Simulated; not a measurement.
# The cluster Ag₂H₃−: a spread of methods and bases

How do the results and run time of the cluster Ag₂H₃− respond when the settings are drawn wide?

Program: an electronic-structure code, Gaussian basis. Level of theory: the settings change from run to run. These are calculated values, not measurements.

1 further run of the same task is left out (set aside as unsound or not needed). Runs told in other sessions of the task aren't counted.

## Step 1: The geometry

The structure was relaxed beforehand with r2SCAN-D4 in a triple-zeta def2 set. Ag takes a core potential in def2 sets; no spin-orbit term is included.

5 atoms, charge -1, spin multiplicity 1.

Atoms are counted from 1 here; the program's logs count them from 0.

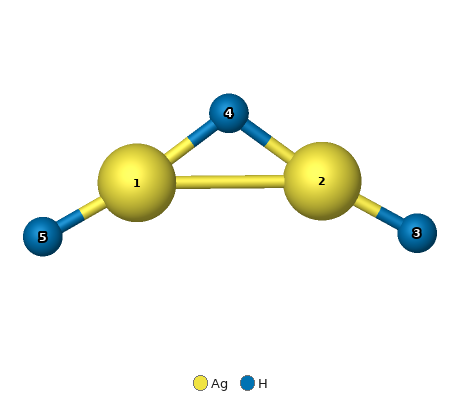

The structure; silver yellow, hydrogen blue; atoms are numbered from 1 in the order of the file.

Coordinates:

```xyz
5

Ag   -0.5965   -1.2474   -0.3194
Ag    0.4025    1.2924    0.4262
H     1.6024    2.4297    0.4279
H    -0.9910    0.2296    0.5456
H    -0.4174   -2.7043   -1.0803
```

## Step 2: r2SCAN50/def2-SVP

This run has D3(BJ) dispersion.

in.yaml reads:

```yaml
crystal:
  periodic: [false, false, false]
  atoms:
    - {symbol: Ag, position_ang: [-0.596505, -1.247433, -0.319447]}
    - {symbol: Ag, position_ang: [0.402523, 1.292389, 0.426247]}
    - {symbol: H, position_ang: [1.602441, 2.429686, 0.427870]}
    - {symbol: H, position_ang: [-0.991028, 0.229623, 0.545585]}
    - {symbol: H, position_ang: [-0.417431, -2.704265, -1.080255]}
basis:
  gaussian: {orbitals: def2-SVP}
total_charge: -1
hamiltonian: {xc: {name: r2SCAN50}, dispersion: d3bj}
scf: {omitted_lower_state_checks: [starts]}
output: {forces: true}
```

Run with:

```console
dft run in.yaml --threads 4 --pin off --events-out ev --progress --plain --max-ram 3916MiB
```

What it wrote, shortened:

```text
Warning: the engine holds no damping parameters fitted to this dispersion correction and functional, so the run takes those fitted to r2scan50 beside the three-body term, which d3bj leaves out (hamiltonian.dispersion, under Limitations)
Functional definition: r2SCAN50
  name "r2SCAN50"
  cite "Bursch, Neugebauer, Ehlert & Grimme, J. Chem. Phys. 156, 134105 (2022) doi:10.1063/5.0086040"
  cite "Furness, Kaplan, Ning, Perdew & Sun, J. Phys. Chem. Lett. 11, 8208 (2020) doi:10.1021/acs.jpclett.0c02405"
  cite "Furness, Kaplan, Ning, Perdew & Sun, J. Phys. Chem. Lett. 11, 9248 (2020) doi:10.1021/acs.jpclett.0c03077"
  parent r2scan
[...]
809 factors; integrals over basis functions are off by at most 7.4e-4 eV
[...]
mean field -8046.25703338 eV, -295.6944920278 hartree, gradient 4.2e-5 eV, S^2 0.000000; 0 other end points of the search recorded, 0 dependent functions left out
[...]
reference -8046.25704262 eV, -295.6944923674 hartree; 21, 21 occupied and 56, 56 virtual orbitals, 809 factors
Total energy: -8046.29188724 eV, -295.6957728836 hartree
Atom 0 at    -0.596505    -1.247433    -0.319447 Å, force    -0.098857    -0.028734     0.029646 eV/Å
Atom 1 at     0.402523     1.292389     0.426247 Å, force    -0.061191     0.065703     0.058401 eV/Å
Atom 2 at     1.602441     2.429686     0.427870 Å, force     0.134392     0.122826    -0.002283 eV/Å
Atom 3 at    -0.991028     0.229623     0.545585 Å, force     0.002023    -0.000360    -0.001058 eV/Å
Atom 4 at    -0.417431    -2.704265    -1.080255 Å, force     0.023634    -0.159435    -0.084706 eV/Å
Dipole moment:    -0.372835     0.086400     0.205264 e Å
Checks for a lower state left out: starts
```

Run time: 2.3 s. Hardware: 4 threads of Arm Neoverse V1, shared host.

Largest force 0.182 eV/Å.

## Step 3: wB97X/def2-TZVP

Options: relativity set to none.

in.yaml, as its differences from that of step 2:

```diff
@@ -9,6 +9,5 @@
 basis:
-  gaussian: {orbitals: def2-SVP}
+  gaussian: {orbitals: def2-TZVP}
 total_charge: -1
-hamiltonian: {xc: {name: r2SCAN50}, dispersion: d3bj}
-scf: {omitted_lower_state_checks: [starts]}
+hamiltonian: {xc: {name: wB97X}, pseudopotentials: {relativity: none}}
 output: {forces: true}
```

Launched as before.

What it wrote, shortened:

```text
Functional definition: wB97X
  name "wB97X"
  cite "Chai & Head-Gordon, J. Chem. Phys. 128, 084106 (2008) doi:10.1063/1.2834918"
  cite "Becke, J. Chem. Phys. 107, 8554 (1997) doi:10.1063/1.475007"
[...]
  # The coefficients of nought are those of the uniform gas.
[...]
      + exact_x_lr(omega)
[...]
      + integral(e_c_pw_opposite_spin*poly(b97_u_opposite, 1, cos1, cos2, cos3, cos4))
848 factors; their error is unknown
223 factors; integrals over basis functions are off by at most 3.1e-5 eV
[...]
mean field -8051.35807421 eV, -295.8819518206 hartree, gradient 5.6e-5 eV, S^2 0.000000; 0 other end points of the search recorded, 0 dependent functions left out
[...]
reference -8051.35803580 eV, -295.8819504091 hartree; 21, 21 occupied and 77, 77 virtual orbitals, 848 factors
Total energy: -8051.35803580 eV, -295.8819504091 hartree
Atom 0 at    -0.596505    -1.247433    -0.319447 Å, force    -0.083357    -0.050873     0.012465 eV/Å
Atom 1 at     0.402523     1.292389     0.426247 Å, force    -0.032343     0.077563     0.051166 eV/Å
Atom 2 at     1.602441     2.429686     0.427870 Å, force     0.199833     0.197648     0.003789 eV/Å
Atom 3 at    -0.991028     0.229623     0.545585 Å, force    -0.108305     0.025207     0.059682 eV/Å
Atom 4 at    -0.417431    -2.704265    -1.080255 Å, force     0.024173    -0.249544    -0.127102 eV/Å
Dipole moment:    -0.372241     0.086262     0.204937 e Å
```

It took 2.9 s on 4 threads of Arm Neoverse V1, shared host.

Largest force 0.281 eV/Å.

## Step 4: B97M-V/def2-mTZVP

in.yaml, as its differences from that of step 3:

```diff
@@ -9,5 +9,6 @@
 basis:
-  gaussian: {orbitals: def2-TZVP}
+  gaussian: {orbitals: def2-mTZVP}
 total_charge: -1
-hamiltonian: {xc: {name: wB97X}, pseudopotentials: {relativity: none}}
+hamiltonian: {xc: {name: B97M-V}}
+scf: {omitted_lower_state_checks: [starts]}
 output: {forces: true}
```

Same command.

What it wrote, shortened:

```text
Functional definition: B97M-V
  name "B97M-V"
  cite "Mardirossian & Head-Gordon, J. Chem. Phys. 142, 074111 (2015) doi:10.1063/1.4907719"
  cite "Becke, J. Chem. Phys. 107, 8554 (1997) doi:10.1063/1.475007"
  cite "Vydrov & Van Voorhis, J. Chem. Phys. 133, 244103 (2010) doi:10.1063/1.3521275"
  # Of w^i u^j: cxij and so on, Table III.
[...]
  gx(w, u) = cx00 + cx01*u + cx02*u^2 + (cx10 + cx11*u)*w
  gss(w, u) = css00 + css02*u^2 + css10*w + (css32*w^3 + css42*w^4)*u^2
  gos(w, u) = cos00 + cos01*u + cos03*u^3 + cos10*w + cos32*w^3*u^2
[...]
      + integral(e_c_pw_mod_opposite_spin*gos(b97_w_opposite, b97_u_opposite)) + vv10(b, c)
[...]
838 factors; their error is unknown
[...]
mean field -8049.67104632 eV, -295.8199546893 hartree, gradient 3.7e-6 eV, S^2 0.000000; 0 other end points of the search recorded, 0 dependent functions left out
[...]
reference -8049.67111103 eV, -295.8199570675 hartree; 21, 21 occupied and 54, 54 virtual orbitals, 838 factors
Total energy: -8049.67111103 eV, -295.8199570675 hartree
Atom 0 at    -0.596505    -1.247433    -0.319447 Å, force    -0.075777     0.007970     0.036678 eV/Å
Atom 1 at     0.402523     1.292389     0.426247 Å, force    -0.068507     0.025337     0.042687 eV/Å
Atom 2 at     1.602441     2.429686     0.427870 Å, force     0.413840     0.378628    -0.006162 eV/Å
Atom 3 at    -0.991028     0.229623     0.545585 Å, force    -0.341444     0.079234     0.188034 eV/Å
Atom 4 at    -0.417431    -2.704265    -1.080255 Å, force     0.071889    -0.491169    -0.261237 eV/Å
Dipole moment:    -0.346574     0.080315     0.190806 e Å
Checks for a lower state left out: starts
```

It took 3.6 s on 4 threads of Arm Neoverse V1, shared host.

Largest force 0.561 eV/Å.

## Step 5: SPW92/def2-mTZVPP

Set apart from the defaults: multiplicity 3, atoms shaken by 0.08 Å, relativity set to none.

in.yaml reads:

```yaml
crystal:
  periodic: [false, false, false]
  atoms:
    - {symbol: Ag, position_ang: [-0.630594, -1.353471, -0.330625]}
    - {symbol: Ag, position_ang: [0.357525, 1.449099, 0.255420]}
    - {symbol: H, position_ang: [1.616023, 2.368957, 0.393011]}
    - {symbol: H, position_ang: [-1.094039, 0.249040, 0.632513]}
    - {symbol: H, position_ang: [-0.527390, -2.710355, -1.067076]}
basis:
  gaussian: {orbitals: def2-mTZVPP}
total_charge: -1
magnetization: {spin_polarized: true, initial_magnetization: 2}
hamiltonian: {xc: {name: SPW92}, pseudopotentials: {relativity: none}}
scf: {omitted_lower_state_checks: [starts]}
```

The command is unchanged.

What it wrote:

```text
Functional definition: SPW92
  name "SPW92"
  cite "Dirac, Proc. Camb. Phil. Soc. 26, 376 (1930) doi:10.1017/S0305004100016108"
  cite "Slater, Phys. Rev. 81, 385 (1951) doi:10.1103/PhysRev.81.385"
  cite "Perdew & Wang, Phys. Rev. B 45, 13244 (1992) doi:10.1103/PhysRevB.45.13244"
  exchange = slater_x
  correlation = pw_c
these checks for a lower state are left out or cut short: starts
880 factors; their error is unknown
mean field evaluation 1: about -8021.1453 eV, gradient 5.8e1 eV
mean field evaluation 2: about -7995.1311 eV, gradient 1.1e2 eV
mean field evaluation 4: about -8027.5080 eV, gradient 2.0e1 eV
mean field evaluation 8: about -8031.1764 eV, gradient 7.9e0 eV
mean field evaluation 16: about -8031.5945 eV, gradient 2.0e-4 eV
mean field -8031.59452968 eV, -295.1556549556 hartree, gradient 1.4e-6 eV, S^2 2.001257; 0 other end points of the search recorded, 0 dependent functions left out
reference -8031.59456710 eV, -295.1556563307 hartree; 22, 20 occupied and 59, 61 virtual orbitals, 880 factors
Total energy: -8031.59456710 eV, -295.1556563307 hartree
Checks for a lower state left out: starts
```

Run time: 1.6 s. Hardware: 4 threads of Arm Neoverse V1, shared host.

⟨S²⟩ 2.001.

## Step 6: The runs in one table

| level | charge | multiplicity | geometry | functions | energy (eV) | time |
| --- | --- | --- | --- | --- | --- | --- |
| r2SCAN50/def2-SVP | -1 | 1 | relaxed | 77 | -8046.292 | 2.3 s |
| wB97X/def2-TZVP | -1 | 1 | relaxed | 98 | -8051.358 | 2.9 s |
| B97M-V/def2-mTZVP | -1 | 1 | relaxed | 75 | -8049.671 | 3.6 s |
| SPW92/def2-mTZVPP | -1 | 3 | shaken | 81 | -8031.595 | 1.6 s |

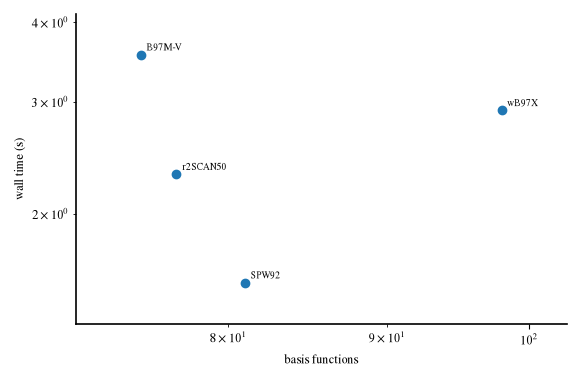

Wall time against the number of basis functions (shared host).

## Step 7: Outcome

| quantity | value |
| --- | --- |
| runs | 4 |
| quickest | SPW92/def2-mTZVPP, 1.6 s |
| slowest | B97M-V/def2-mTZVP, 3.6 s |
| spread of total energies, same state and geometry | 5.1 eV |

B97M-V/def2-mTZVP took 2 times as long as SPW92/def2-mTZVPP. The jobs differ in tasks and options as well as level. Total energies at one charge and spin differ by 5 eV between levels, so only differences within one level mean anything. At the r2SCAN-D4/def2-TZVPD geometry and in the same state, the sound runs without point charges leave forces up to 0.56 eV/Å (B97M-V/def2-mTZVP).
